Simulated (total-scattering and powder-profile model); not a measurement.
# Peak widths in the powder pattern of MnRhP: size and strain

MnRhP (space group P6̄2m, No. 189), a = 5.996 Å and c = 3.682 Å (computed by DFT). The lines were simulated for Mo Kα₁ and Kα₂ radiation with everything equal but the crystallites: large ones, ones of 100 nm and 8 nm, and ones with a microstrain of 0.4 %. The left panel shows the shape that the simulation gives one line, without its neighbours; the right one shows the widths of all lines. All widths are those of the Kα₁ line alone; the Kα₂ line beside it widens the peak that is measured.

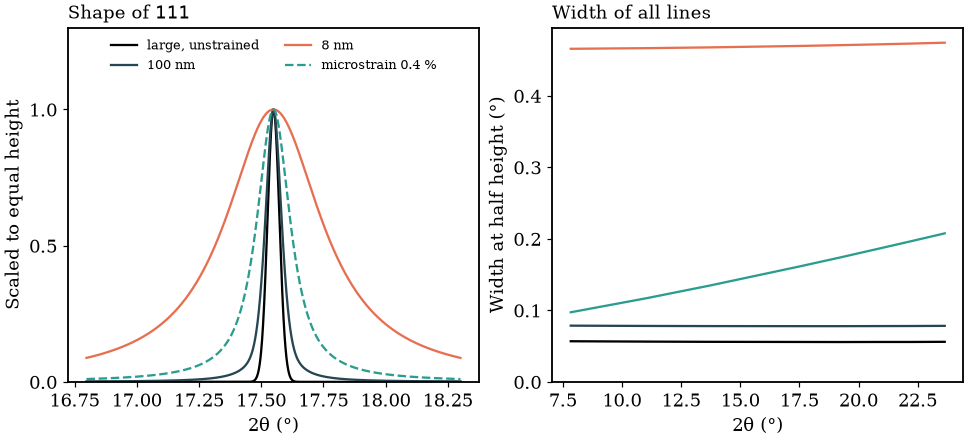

(111) at 17.5° is 0.056° wide for large, unstrained crystallites, which is the instrument's share, and 0.470° for crystallites of 8 nm. Scherrer's formula D = 0.9λ/(β cos θ), with the difference of 0.414° as β, gives 8.9 nm against the 8 nm put in; the two widths don't simply add, since the instrument's part is Gaussian and that of the size Lorentzian. Microstrain, a spread of the lattice constants, broadens lines by 4ε tan θ and so acts most at high angles (0.097° to 0.208° wide over this range at 0.4 %), while the size broadens them by 1/cos θ, nearly evenly at low angles. That difference tells the two apart. The run says nothing on whether this crystal structure is the stable one.
